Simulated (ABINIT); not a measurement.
**Quasiparticle gap of AlAs (F-43m) in ABINIT**

How does a plane-wave GW calculation on AlAs (F-43m) run from the first input to the gap?

Calculated with ABINIT 10.8.3; PBE and many-body steps on it, plane waves.

**Experimental background.**

- Gap 3.018 eV: lowest direct gap at Gamma; earlier measurement quoted from literature, technique not stated; 300 K; bulk crystal (pure AlAs, literature value used as model input) (quoted in “Simultaneous Measurement of Mid-Infrared Refractive Indices in Thin-Film Heterostructures: Methodology and Results for GaAs/AlGaAs”, 2023, arxiv:2301.08293).

Report form: the programs' logs are mostly left out.

## Step 1: Set-up

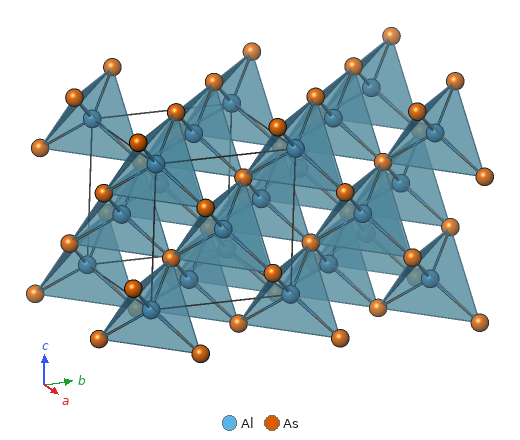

The cell as given, slightly off an axis (aluminium blue, arsenic orange). 1×2×1 cells are drawn. This picture shows the conventional cell, with its axes. Some periodic images of atoms are drawn too.

The cell and positions come from the Crystallography Open Database and are kept as given unless a step says otherwise.

## Step 2: Ground state

This step: ABINIT 10.8.3; DFT, PBE with spin-orbit coupling, plane waves, norm-conserving pseudopotentials.

The ground-state density comes first.

run.abi

```
acell 3*1.0 Angstrom
rprim 
  0.000000000000 2.830400000000 2.830400000000
  2.830400000000 0.000000000000 2.830400000000
  2.830400000000 2.830400000000 -0.000000000000
ntypat 2
znucl 13 33
natom 2
typat 1 2
xred 
  0.000000000000 0.000000000000 0.000000000000
  0.250000000000 0.250000000000 0.250000000000
pp_dirpath "pseudos"
pseudos "Al.upf, As.upf"
ecut 38
nspinor 2
ngkpt 6 6 6
nshiftk 1
shiftk 0 0 0
kptopt 1
chksymbreak 0
nband 28
occopt 1
tolvrs 1e-10
nstep 60
prtwf 0
optforces 0
optstress 0
indata_prefix "in"
outdata_prefix "out"
tmpdata_prefix "tmp"
```

Launch:

```sh
OMP_NUM_THREADS=1 mpirun -n 4 abinit run.abi > log
```

Run time: 40 s. Hardware: 4 MPI ranks of Arm Neoverse V2, shared host; peak memory 0.38 GiB; 2.6 min of CPU time.

This step gave:

```yaml
total_energy: -2949.5462 eV
gap: 1.337 eV
k_of_the_valence_top: 0, 0, 0
k_of_the_conduction_bottom: 0.5, 0.5, 0
least_direct_gap: 1.948 eV
```

The gap is indirect, with the least direct gap 0.61 eV higher.

## Step 3: Bands along the symmetry lines

The cheap functional maps the bands first; the places of the edges decide which points the dearer methods must see.

run.abi

```
acell 3*1.0 Angstrom
rprim 
  0.000000000000 2.830400000000 2.830400000000
  2.830400000000 0.000000000000 2.830400000000
  2.830400000000 2.830400000000 -0.000000000000
ntypat 2
znucl 13 33
natom 2
typat 1 2
xred 
  0.000000000000 0.000000000000 0.000000000000
  0.250000000000 0.250000000000 0.250000000000
pp_dirpath "pseudos"
pseudos "Al.upf, As.upf"
ecut 38
nspinor 2
iscf -2
irdden 1
kptopt 0
nkpt 26
kpt 
  0.00000000 0.00000000 0.00000000
  -0.12500000 -0.12500000 0.00000000
  -0.25000000 -0.25000000 0.00000000
  -0.37500000 -0.37500000 0.00000000
  -0.50000000 -0.50000000 0.00000000
  -0.46875000 -0.46875000 0.06250000
  -0.43750000 -0.43750000 0.12500000
  -0.40625000 -0.40625000 0.18750000
  -0.37500000 -0.37500000 0.25000000
  -0.37500000 0.00000000 0.37500000
  -0.28125000 0.00000000 0.28125000
  -0.18750000 0.00000000 0.18750000
  -0.09375000 0.00000000 0.09375000
  0.00000000 0.00000000 0.00000000
  0.00000000 0.00000000 0.12500000
  0.00000000 0.00000000 0.25000000
  0.00000000 0.00000000 0.37500000
  -0.00000000 -0.00000000 0.50000000
  -0.12500000 -0.06250000 0.43750000
  -0.25000000 -0.12500000 0.37500000
  -0.37500000 -0.18750000 0.31250000
  -0.50000000 -0.25000000 0.25000000
  -0.50000000 -0.31250000 0.18750000
  -0.50000000 -0.37500000 0.12500000
  -0.50000000 -0.43750000 0.06250000
  -0.50000000 -0.50000000 0.00000000
istwfk *1
nband 34
nbdbuf 6
tolwfr 1e-08
nstep 40
prtwf 0
prtvol 0
indata_prefix "in"
outdata_prefix "out"
tmpdata_prefix "tmp"
```

Wall time 42 s (4 MPI ranks); peak memory 0.38 GiB.

Numbers from this step:

| Item | Value |
| --- | --- |
| gap | 1.337 eV |
| k of the valence top | 0, 0, 0 |
| k of the conduction bottom | -0.5, -0.5, 0 |
| least direct gap | 1.948 eV |

The gap is 1.337 eV, as in the run before at this level.

The electronic bands at the labelled points (eV, zero at the top of the highest filled band):

```csv
point,band 15,band 16,band 17,band 18,band 19,band 20,band 21,band 22
Γ,0.00,0.00,0.00,0.00,1.95,1.95,4.17,4.17
X,-2.33,-2.33,-2.21,-2.21,1.34,1.34,2.20,2.20
U,-3.56,-3.47,-1.90,-1.90,2.14,2.15,4.85,4.91
jump to K,-3.56,-3.47,-1.90,-1.90,2.14,2.15,4.85,4.91
Γ,0.00,0.00,0.00,0.00,1.95,1.95,4.17,4.17
L,-1.01,-1.01,-0.84,-0.84,2.04,2.04,4.58,4.58
W,-3.35,-3.22,-2.92,-2.91,4.23,4.23,5.49,5.60
X,-2.33,-2.33,-2.21,-2.21,1.34,1.34,2.20,2.20
```

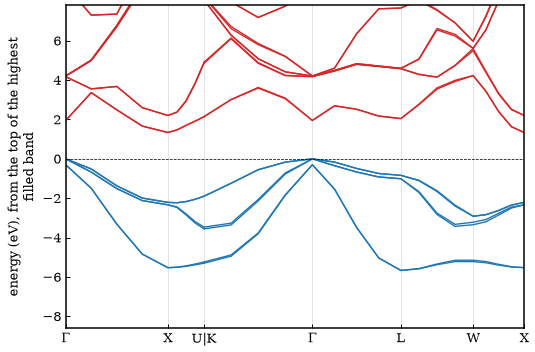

Electronic bands along the path; lines of filled and empty bands in two colours.

## Step 4: Empty states on the mesh, 4×4×4 mesh, 68 bands

The sums over transitions need many empty states on a uniform mesh; this step solves for them.

run.abi

```
acell 3*1.0 Angstrom
rprim 
  0.000000000000 2.830400000000 2.830400000000
  2.830400000000 0.000000000000 2.830400000000
  2.830400000000 2.830400000000 -0.000000000000
ntypat 2
znucl 13 33
natom 2
typat 1 2
xred 
  0.000000000000 0.000000000000 0.000000000000
  0.250000000000 0.250000000000 0.250000000000
pp_dirpath "pseudos"
pseudos "Al.upf, As.upf"
ecut 38
nspinor 2
ngkpt 4 4 4
nshiftk 1
shiftk 0 0 0
kptopt 1
chksymbreak 0
iscf -2
irdden 1
istwfk *1
nband 68
nbdbuf 6
tolwfr 1e-09
nstep 60
prtvol 0
indata_prefix "in"
outdata_prefix "out"
tmpdata_prefix "tmp"
```

The job ended after 30 s (4 MPI ranks; peak memory 0.36 GiB; 2 min of CPU time).

Numbers from this step:

| Item | Value |
| --- | --- |
| gap | 1.337 eV |
| k of the valence top | 0, 0, 0 |
| k of the conduction bottom | 0.5, 0.5, 0 |
| least direct gap | 1.948 eV |
| k points computed | 8 |
| lowest point of the top converged band, above the valence top | 26.72 eV |

On this mesh the gap is 1.337 eV.

## Step 5: Screening, 4×4×4 mesh, 62 bands, screening to 98 eV

The RPA dielectric matrix is built and inverted for each q.

This step: RPA screening on PBE with spin-orbit coupling, plane waves, norm-conserving pseudopotentials.

run.abi: that of step 4 with these lines changed.

```diff
@@ -21,10 +21,11 @@
 chksymbreak 0
-iscf -2
-irdden 1
 istwfk *1
-nband 68
-nbdbuf 6
-tolwfr 1e-09
-nstep 60
-prtvol 0
+occopt 1
+irdwfk 1
+optdriver 3
+nband 62
+ecuteps 3.6
+inclvkb 0
+awtr 1
+symchi 1
 indata_prefix "in"
```

Run time: 28 s. Hardware: 4 MPI ranks; peak memory 0.96 GiB.

Numbers from this step:

| Item | Value |
| --- | --- |
| ε∞ with local fields, on this mesh, along the program's q direction | 13.86 |
| the same without local fields | 15.62 |
| plasma frequency | 23.39 eV |
| plane waves in the screening matrix | 113 |

Local fields lower ε∞ by 11 %. On a Γ-centred mesh this coarse the value itself is usually too large, while a short band sum pulls it down.

## Step 6: Self-energy, 4×4×4 mesh, 62 bands, screening to 98 eV

The self-energy is evaluated for the states that the input lists, and the levels follow from it, in one-shot runs by the linearised quasiparticle equation.

This step: G0W0 on PBE with spin-orbit coupling, plane waves, norm-conserving pseudopotentials.

run.abi: that of step 5 with these lines changed.

```diff
@@ -24,8 +24,17 @@
 irdwfk 1
-optdriver 3
+optdriver 4
 nband 62
+gwcalctyp 0
+ecutsigx 38
+symsigma 0
+nkptgw 2
+kptgw 
+  0.0000000000 0.0000000000 0.0000000000
+  0.5000000000 0.5000000000 0.0000000000
+bdgw 
+  15 22
+  15 22
 ecuteps 3.6
-inclvkb 0
-awtr 1
-symchi 1
+irdscr 1
+ppmodel 1
 indata_prefix "in"
```

The job ended after 45 s (4 MPI ranks; peak memory 1.2 GiB; 3 min of CPU time).

This step gave:

| Item | Value |
| --- | --- |
| G0W0 gap on the points computed | 2.187 eV |
| starting gap on the mesh | 1.337 eV |
| k of the valence top | 0, 0, 0 |
| k of the conduction bottom | 0.5, 0.5, 0 |
| Z at the valence top | 0.788 |
| Z at the conduction bottom | 0.803 |
| least direct G0W0 gap on the computed points | 2.959 eV |

The gap on the mesh goes from 1.34 eV to 2.19 eV, a correction of +0.85 eV.

Limits: finite bands, cutoff and mesh; exchange with frozen shells missing; screening head approximate; coarse k mesh. v1 is the top filled band, c1 the lowest empty one. The levels before and after the correction (eV, zero at the valence-band top of each column):

```csv
,conduction bottom,valence top
Kohn-Sham,1.34,0.00
G0W0,2.19,0.00
```

```csv
,level,energy (eV)
Kohn-Sham,Γ v3-v1,0.000
Kohn-Sham,Γ c1-c2,1.948
Kohn-Sham,Γ c3,4.173
Kohn-Sham,(0.5 0.5 0) v3,-2.335
Kohn-Sham,(0.5 0.5 0) v2-v1,-2.210
Kohn-Sham,(0.5 0.5 0) c1-c2,1.337
Kohn-Sham,(0.5 0.5 0) c3,2.202
G0W0,Γ v3-v1,-0.002
G0W0,Γ c1-c2,2.959
G0W0,Γ c3,5.340
G0W0,(0.5 0.5 0) v3,-2.450
G0W0,(0.5 0.5 0) v2-v1,-2.326
G0W0,(0.5 0.5 0) c1-c2,2.187
G0W0,(0.5 0.5 0) c3,3.221
```

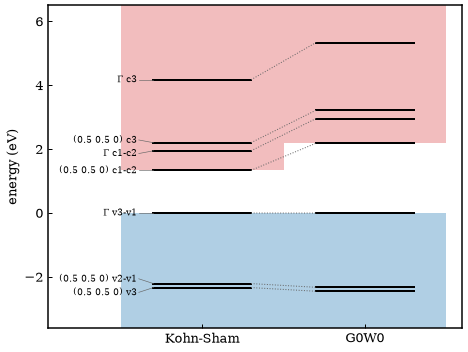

Levels before and after the correction. Shaded: valence and conduction bands.

## Step 7: Where the time went

Times are wall times on 4 MPI ranks of Arm Neoverse V2, shared host, good to a factor of about two.

```csv
step,time,share,memory (GiB)
ground state,40 s,21 %,0.38
bands along the symmetry lines,42 s,23 %,0.38
empty states on the mesh,30 s,16 %,0.36
screening,28 s,15 %,0.96
self-energy,45 s,24 %,1.2
```

## Step 8: Results

- PBE gap: 1.34 eV, indirect
- G0W0 gap on the mesh: 2.19 eV
- GW settings: 4×4×4 mesh, 62 bands, screening to 98 eV, Godby-Needs plasmon pole
- known limits: not at the basis limit; exchange with frozen shells missing; screening head approximate; coarse k mesh

What this shows: G0W0 moves the gap on the mesh from 1.34 eV to 2.19 eV (+0.85 eV), with Z of 0.79 and 0.80 at the edges. Local fields lower the RPA ε∞ on this mesh from 15.62 to 13.86; a Γ-centred mesh this coarse tends to raise both, most where the direct gap is narrow, while a short band sum lowers them. Only 2 of the mesh's irreducible points were corrected, so a valley elsewhere could overtake. Against experiment, by G0W0@PBE: the direct gap of 2.96 eV lies −0.06 eV from the measured 3.018 eV (direct, 300 K, quoted 2023). An exciton line or allowed optical edge lies below the quasiparticle gap by the binding energy; a forbidden edge can push the onset above it. The calculation has static nuclei and no excitons; a measured gap holds zero-point and thermal motion, which mostly lowers it. Bands and cutoff are finite, so the gap is not at the basis limit. The miss can reach some tenths of an eV and take either sign; the mesh is an error of its own. In the G0W0 run levels were corrected at 2 k points alone, so a gap called «on the mesh» is the least over those, and an edge elsewhere would be missed. The 4×4×4 mesh is coarse for this cell, which bears on the long-range parts of exchange and screening. The norm-conserving file of at least one element keeps a d shell over frozen s and p shells of the same row. Exchange with those shells is missing from the self-energy, an error of 0.3 to 0.9 eV in cases checked, whose sign depends on which edge lies on those atoms. The long-wavelength limit of the screening leaves out the non-local commutator, which shifts ε∞.

[Paths, hosts, dates, memory and timing lines, banners, echoed tables and standing remarks are left out of the program output.]

[Logs are printed without paths, hosts, clocks, repeated set-up lines and the standing remarks that a program may print on its own settings, such as how far it seeks lower states.]

[Runs of the session that timed out or met a known fault of the program may be left out.]

[Hosts, paths, dates, database ids (printed as entryN), source tags and the programs' standing remarks are cut or masked in the printed files.]

[G0W0 gaps are taken among the corrected bands and points alone; a level outside them can change the order at an edge.]

[Where the unnamed code stands beside ABINIT at settings called matched, ABINIT's density can come from a denser mesh and the files from another edition; pairs whose starting gaps differed by over 0.03 eV were left out, so agreement reads better than it is.]
